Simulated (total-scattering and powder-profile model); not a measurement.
# Small-angle scattering by a nanoparticle of Na₃Bi

A sphere 2.4 nm across, with 241 atoms, was cut from crystalline Na₃Bi, and its scattering of X-rays was summed over all pairs of atoms. It lies in vacuum.

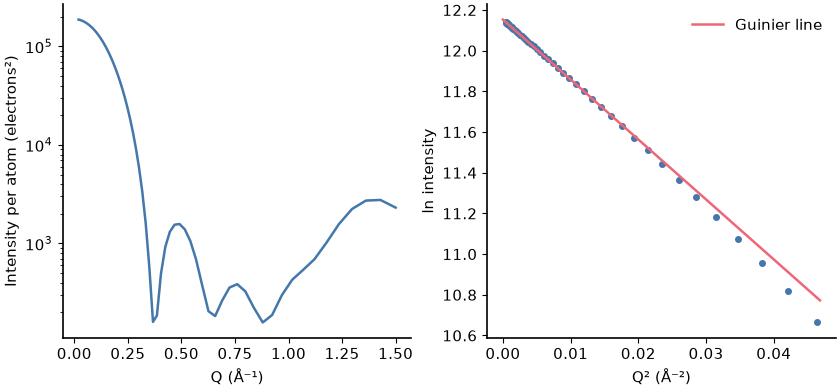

At small Q the intensity follows exp(−Q²R_g²/3). The slope of ln I against Q² is −29.5 Å², so R_g = √(3 × 29.5) = 9.4 Å; the atoms' positions give 9.2 Å. For a smooth sphere R_g = √(3/5) R, 9.3 Å for the radius of 12 Å. The first minimum, at 0.37 Å⁻¹, tells the size too: a sphere has it where QR = 4.49, so R = 12.0 Å.

Values given without a source come from calculations.

Measured cost of a run of the study that this comes from (pymatgen, X-ray powder pattern, Na3Bi): 1.5 s on 1 thread of Arm Neoverse V1, shared host.
